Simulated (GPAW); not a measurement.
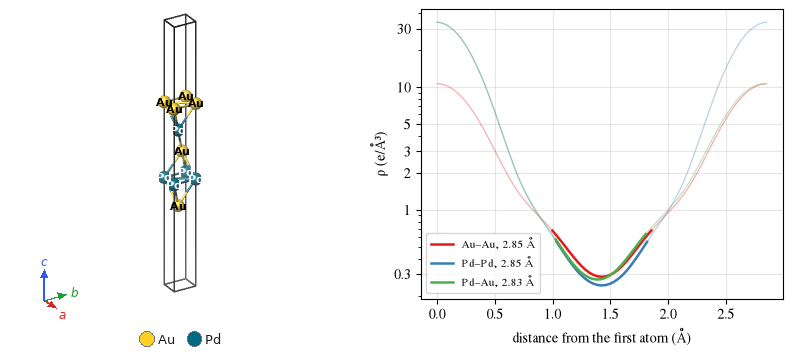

*Pd2Au3 (slab). Valence electron density along straight lines between neighbouring atoms. Thin, pale parts lie inside the atomic spheres. The structure is drawn too.*

Not relaxed (largest force 0.5 eV/Å).

These are results of GPAW, GPAW Kohn-Sham DFT of a periodic cell, RPBE, GPAW PAW data sets (gpaw-data 1.2.1), not measurements.

The density is the valence pseudo-density of a PAW calculation; it isn't the true density close to the nuclei.

```cif
data_structure
_symmetry_space_group_name_H-M 'P 1'
_symmetry_Int_Tables_number 1
_cell_length_a 2.8525
_cell_length_b 2.8525
_cell_length_c 24.2237
_cell_angle_alpha 90.000
_cell_angle_beta 90.000
_cell_angle_gamma 120.000
_cell_volume 170.69
loop_
_atom_site_label
_atom_site_type_symbol
_atom_site_fract_x
_atom_site_fract_y
_atom_site_fract_z
_atom_site_occupancy
Au1 Au 0.66667 0.33333 0.30961 1
Pd1 Pd 0.00000 0.00000 0.40481 1
Au2 Au 0.33333 0.66667 0.50000 1
Pd2 Pd 0.66667 0.33333 0.59519 1
Au3 Au 0.00000 0.00000 0.69039 1
```

**Compare the contacts.**

Au–Au (2.85 Å): ρ at the midpoint is about 0.28 e/Å³.
Pd–Pd (2.85 Å): ρ at the midpoint is about 0.24 e/Å³.
Pd–Au (2.83 Å): ρ is about 0.27 e/Å³ halfway.
